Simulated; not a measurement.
# What a change does: single-point calculation on CdTe

System: CdTe (Cm, 8 atoms in the cell).
Method of run 1: DFT LDA, scalar-relativistic, plane waves, PAW, PAW set soft_1, no spin polarisation.

The structure derives from an entry of the Crystallography Open Database. Text and figures count atoms from 1; the logs count them from 0 in places.

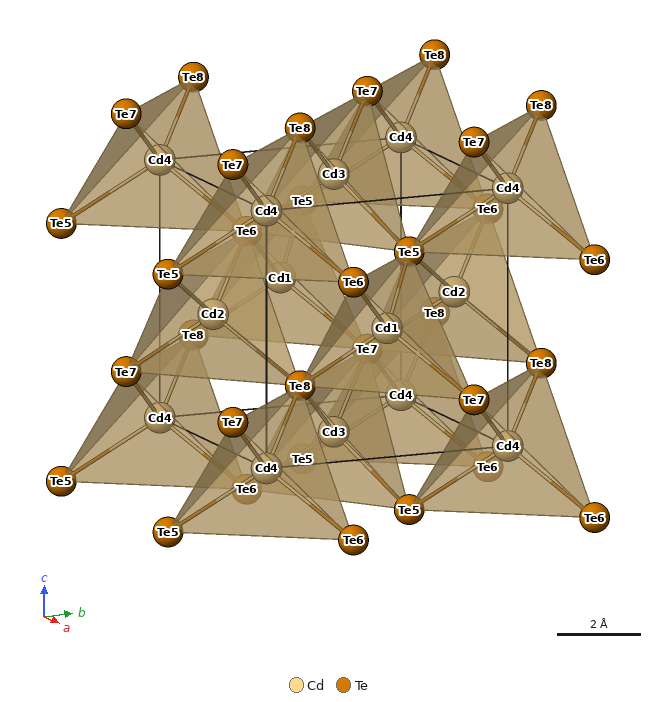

Figure 1. The input geometry (polyhedral view of the cell of the calculation, seen slightly off an axis; polyhedra are completed across the faces of the cell; atoms are numbered from 1 in the order of the input).

The input, run 1:
```yaml
crystal:
  lattice:
    - [6.41, 0.0, 0.0]
    - [0.0, -6.41, 0.0]
    - [0.0, 0.0, -6.41]
  atoms:
    - { symbol: Cd, position: [0.0, 0.5, 0.5] }
    - { symbol: Cd, position: [0.5, 0.0, 0.5] }
    - { symbol: Cd, position: [0.5, 0.5, 0.0] }
    - { symbol: Cd, position: [0.0, 0.0, 0.0] }
    - { symbol: Te, position: [0.7241867415, 0.7134945398, 0.7241867415] }
    - { symbol: Te, position: [0.25, 0.25, 0.75] }
    - { symbol: Te, position: [0.25, 0.75, 0.25] }
    - { symbol: Te, position: [0.75, 0.25, 0.25] }
basis:
  ecutwfc: 420
kpoints:
  mp_grid: { grid: [4, 4, 4] }
hamiltonian:
  xc: lda
  pseudopotentials: { kind: paw, paw: { folder: soft_1 } }
scf:
  occupations: { method: gaussian, width: 0.05 }
output:
  forces: true
  stress: true
  eigenvalues: true
```

Command:
```bash
dft run input.yaml --threads 4 --pin off --max-ram 8192MiB --backend cpu --events-out ev --progress --plain --runs-dir out
```

Hardware: 4 threads of Intel Xeon (Sapphire Rapids), 32 GiB of memory available, shared host.

Output, shortened to warnings, some set-up lines, iterations and results (run 1):
```
Warning: [file] the record states the generating functional pbe (its physics header spells it `PBE`), which answers neither for hamiltonian.xc's functional nor for the lda family's — results may be inconsistent (PPs are generated against a specific XC)
Warning: [file] the record states the generating functional pbe (its physics header spells it `PBE`), which answers neither for hamiltonian.xc's functional nor for the lda family's — results may be inconsistent (PPs are generated against a specific XC)
Basis set: ecut = 420 eV, 5137 PW (Γ)
Symmetry: 2 space group operations
k-points: 24 of 64 (time reversal used)
Initial density: superposition of atomic densities (chi_scale 0.1, normalization cell, long waves kept (reshape's long-wave potential 0.00 eV rms))
[...]
SCF iter   1: F=—  HF=-59783.690967 eV  |F-HF|=—  |Δ(HF+E_count)|=         —  Δρ=1.88e-2  dr2=6.95e-1  ethr=3.10e-3  ⟨swp⟩=7.4  Hψ=8428  notcnv=0  defer=34
SCF iter   2: F=—  HF=-59783.519632 eV  |F-HF|=—  |Δ(HF+E_count)|=   1.71e-1  Δρ=9.53e-3  dr2=1.96e-1  ethr=4.83e-4  ⟨swp⟩=3.1  Hψ=3977  notcnv=0  defer=231
SCF iter   3: F=—  HF=-59783.498928 eV  |F-HF|=—  |Δ(HF+E_count)|=   2.07e-2  Δρ=3.25e-3  dr2=2.38e-2  ethr=1.36e-4  ⟨swp⟩=3.0  Hψ=3554  notcnv=0  defer=135
SCF iter   4: F=—  HF=-59783.493712 eV  |F-HF|=—  |Δ(HF+E_count)|=   5.22e-3  Δρ=6.54e-4  dr2=1.48e-3  ethr=1.65e-5  ⟨swp⟩=2.0  Hψ=3356  notcnv=0  defer=135
SCF iter   5: F=—  HF=-59783.493778 eV  |F-HF|=—  |Δ(HF+E_count)|=   6.66e-5  Δρ=2.42e-4  dr2=2.47e-4  ethr=1.03e-6  ⟨swp⟩=2.4  Hψ=3540  notcnv=0  defer=135
SCF iter   6: F=—  HF=-59783.493878 eV  |F-HF|=—  |Δ(HF+E_count)|=   9.96e-5  Δρ=5.58e-5  dr2=8.26e-6  ethr=1.72e-7  ⟨swp⟩=2.2  Hψ=2277  notcnv=0  defer=135
SCF iter   7: F=—  HF=-59783.493823 eV  |F-HF|=—  |Δ(HF+E_count)|=   5.48e-5  Δρ=3.42e-5  dr2=2.40e-6  ethr=5.73e-9  ⟨swp⟩=2.0  Hψ=3513  notcnv=0  defer=135
SCF iter   8: F=—  HF=-59783.493823 eV  |F-HF|=—  |Δ(HF+E_count)|=   6.05e-7  Δρ=6.20e-6  dr2=1.03e-7  ethr=1.67e-9  ⟨swp⟩=2.0  Hψ=3513  notcnv=0  defer=135
SCF iter   9: F=-59783.493823 eV  HF=-59783.493823 eV  |F-HF|=3.36e-9  |Δ(HF+E_count)|=   3.65e-8  Δρ=1.19e-6  dr2=5.34e-9  ethr=6.94e-11  ⟨swp⟩=11.5  Hψ=8467  notcnv=0
SCF 1 converged in 9 iterations: F = -59783.493823 eV  dr2 = 5.34e-9
SCF converged after 9 iterations
Free energy (F): -59783.493823 eV
Harris-Foulkes:  -59783.493823 eV  (|F-HF|=3.36e-9)
Internal energy: -59783.493823 eV  (E = F + TS)
E sigma→0 (E₀):  -59783.493823 eV
Fermi energy:    7.941779 eV
--- Per-component energies (eV) ---
  E_band       = -3147.501911
  E_kinetic    = 2461.511735
  E_local      = -23037.079625  (includes V_loc(G=0)·N_el)
  E_nonlocal   = 796.635479
  E_hartree    = 10832.188171
  E_xc         = -1110.895025
  E_vxc        = -1195.365482  (∫ρ·V_xc dr)
  E_paw        = -33933.279936  (= ΣΔE_a)
  E_vpaw       = -3837.581596  (= ΣTr[D̂ρ^β])
  E_aug_tail   = 0.001465  (compensation charges beyond the density's cutoff)
  E_ewald      = -15798.356933
  E_core_change = 5.780846  (= ΣΔE_core)
  E_smearing   = -0.000000  (= −TS)
  E_closure    = 0.000000  (closes the sum)
  Σ components = -59783.493823   (vs F -59783.493823, Δ=0.00e0)
--- Forces (eV/Å), atoms counted from 1 ---
  atom   1  Cd     0.39926246     0.28209785     0.29120982
  atom   2  Cd    -0.06511208    -0.12078564     0.06511208
  atom   3  Cd    -0.29120982     0.28209785    -0.39926246
  atom   4  Cd    -0.31483058     0.32227345     0.31483058
  atom   5  Te     0.58280402    -1.20992341    -0.58280402
  atom   6  Te    -0.14390286     0.20252820     0.02662731
  atom   7  Te    -0.14038157     0.03918199     0.14038157
  atom   8  Te    -0.02662731     0.20252820     0.14390286
  max |Σ_I F_I| component: 2.27e-6 eV/Å
--- Stress (GPa, compression-positive) ---
        0.428649       0.341001       0.724859
        0.341001       0.252751      -0.341001
        0.724859      -0.341001       0.428649
  P = ⅓ Tr σ = 0.3700 GPa (3.700 kbar)
```

Run 2 used a changed input.

The two runs side by side:

```tsv
quantity	run 1	run 2
outcome	converged	converged
free energy per atom (eV)	−7472.9367	−7472.7976
gap on the mesh (eV)	0.54	0.68
pressure (GPa)	0.37	1.69
largest force (eV/Å)	1.464	0.977
SCF iterations	9	9
irreducible k-points	24	24
plane waves at Γ	5137	5137
wall time (shared host)	7.2 s	7.3 s
```

What was changed in the input?

The change (lines with − go, lines with + come):
```diff
-    - { symbol: Te, position: [0.7241867415, 0.7134945398, 0.7241867415] }
+    - { symbol: Te, position: [0.6467469661, 0.6404836193, 0.6467469661] }
```

With the same functional and potentials, run 2 lies 139.1 meV per atom higher. The gap on the mesh goes from 0.54 to 0.68 eV. The pressure goes from 0.37 to 1.69 GPa. The largest force goes from 1.464 to 0.977 eV/Å. The number of SCF iterations is the same.

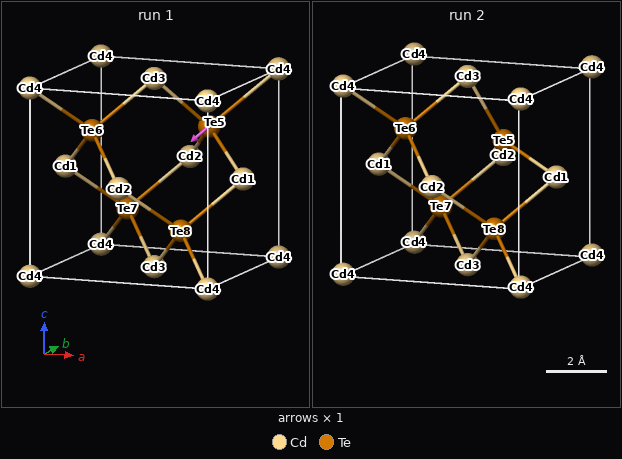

Figure 2. The two input geometries at one scale (ball-and-stick view of the cell of the calculation, seen slightly off an axis). The pink arrows on the first give the shifts of the atoms relative to the cell, at true length. The largest move is that of Te5, 0.84 Å. Cd stays in place. The lattice vectors keep their values. Among the contacts that change: Cd4–Te5 3.102 → 3.945 Å, Cd2–Te5 2.739 → 2.661 Å, Cd1–Te5 2.658 → 2.612 Å.

Output, shortened to warnings, some set-up lines, iterations and results (run 2):
```
Warning: [file] the record states the generating functional pbe (its physics header spells it `PBE`), which answers neither for hamiltonian.xc's functional nor for the lda family's — results may be inconsistent (PPs are generated against a specific XC)
Warning: [file] the record states the generating functional pbe (its physics header spells it `PBE`), which answers neither for hamiltonian.xc's functional nor for the lda family's — results may be inconsistent (PPs are generated against a specific XC)
Basis set: ecut = 420 eV, 5137 PW (Γ)
Symmetry: 2 space group operations
k-points: 24 of 64 (time reversal used)
Initial density: superposition of atomic densities (chi_scale 0.1, normalization cell, long waves kept (reshape's long-wave potential 0.02 eV rms))
[...]
SCF iter   1: F=—  HF=-59782.599194 eV  |F-HF|=—  |Δ(HF+E_count)|=         —  Δρ=1.89e-2  dr2=7.38e-1  ethr=3.10e-3  ⟨swp⟩=7.2  Hψ=8332  notcnv=0  defer=41
SCF iter   2: F=—  HF=-59782.413014 eV  |F-HF|=—  |Δ(HF+E_count)|=   1.86e-1  Δρ=9.56e-3  dr2=2.07e-1  ethr=5.13e-4  ⟨swp⟩=3.1  Hψ=4221  notcnv=0  defer=215
SCF iter   3: F=—  HF=-59782.385908 eV  |F-HF|=—  |Δ(HF+E_count)|=   2.71e-2  Δρ=3.22e-3  dr2=2.32e-2  ethr=1.44e-4  ⟨swp⟩=3.0  Hψ=3437  notcnv=0  defer=119
SCF iter   4: F=—  HF=-59782.380655 eV  |F-HF|=—  |Δ(HF+E_count)|=   5.25e-3  Δρ=6.62e-4  dr2=1.54e-3  ethr=1.61e-5  ⟨swp⟩=2.0  Hψ=3494  notcnv=0  defer=119
SCF iter   5: F=—  HF=-59782.380711 eV  |F-HF|=—  |Δ(HF+E_count)|=   5.59e-5  Δρ=2.40e-4  dr2=2.46e-4  ethr=1.07e-6  ⟨swp⟩=2.0  Hψ=2596  notcnv=0  defer=119
SCF iter   6: F=—  HF=-59782.380799 eV  |F-HF|=—  |Δ(HF+E_count)|=   8.82e-5  Δρ=7.15e-5  dr2=1.53e-5  ethr=1.71e-7  ⟨swp⟩=2.3  Hψ=2852  notcnv=0  defer=119
SCF iter   7: F=—  HF=-59782.380721 eV  |F-HF|=—  |Δ(HF+E_count)|=   7.79e-5  Δρ=3.70e-5  dr2=3.12e-6  ethr=1.06e-8  ⟨swp⟩=2.0  Hψ=3529  notcnv=0  defer=119
SCF iter   8: F=—  HF=-59782.380721 eV  |F-HF|=—  |Δ(HF+E_count)|=   2.84e-7  Δρ=9.32e-6  dr2=2.33e-7  ethr=2.17e-9  ⟨swp⟩=2.0  Hψ=3529  notcnv=0  defer=119
SCF iter   9: F=-59782.380721 eV  HF=-59782.380721 eV  |F-HF|=7.13e-9  |Δ(HF+E_count)|=   6.15e-8  Δρ=1.80e-6  dr2=1.24e-8  ethr=6.94e-11  ⟨swp⟩=12.5  Hψ=8516  notcnv=0
SCF 1 converged in 9 iterations: F = -59782.380721 eV  dr2 = 1.24e-8
SCF converged after 9 iterations
Free energy (F): -59782.380721 eV
Harris-Foulkes:  -59782.380721 eV  (|F-HF|=7.13e-9)
Internal energy: -59782.380721 eV  (E = F + TS)
E sigma→0 (E₀):  -59782.380721 eV
Fermi energy:    7.866347 eV
--- Per-component energies (eV) ---
  E_band       = -3148.847315
  E_kinetic    = 2463.852847
  E_local      = -23249.871511  (includes V_loc(G=0)·N_el)
  E_nonlocal   = 796.269964
  E_hartree    = 10936.598949
  E_xc         = -1111.879188
  E_vxc        = -1196.563703  (∫ρ·V_xc dr)
  E_paw        = -33932.202202  (= ΣΔE_a)
  E_vpaw       = -3835.736875  (= ΣTr[D̂ρ^β])
  E_aug_tail   = 0.001474  (compensation charges beyond the density's cutoff)
  E_ewald      = -15690.931901
  E_core_change = 5.780846  (= ΣΔE_core)
  E_smearing   = -0.000000  (= −TS)
  E_closure    = 0.000000  (closes the sum)
  Σ components = -59782.380721   (vs F -59782.380721, Δ=0.00e0)
--- Forces (eV/Å), atoms counted from 1 ---
  atom   1  Cd     0.95391205     0.14531354     0.15373012
  atom   2  Cd    -0.04681839    -0.65644617     0.04681839
  atom   3  Cd    -0.15373012     0.14531354    -0.95391205
  atom   4  Cd    -0.01996363     0.00868309     0.01996363
  atom   5  Te     0.35889014    -0.82721702    -0.35889014
  atom   6  Te    -0.53762772     0.56649715     0.04044353
  atom   7  Te    -0.51421207     0.05135376     0.51421207
  atom   8  Te    -0.04044353     0.56649715     0.53762772
  max |Σ_I F_I| component: 6.72e-6 eV/Å
--- Stress (GPa, compression-positive) ---
        1.812840       0.212215       0.465784
        0.212215       1.440901      -0.212215
        0.465784      -0.212215       1.812840
  P = ⅓ Tr σ = 1.6889 GPa (16.889 kbar)
```

For both runs: Warnings: the PAW datasets were made with another functional.
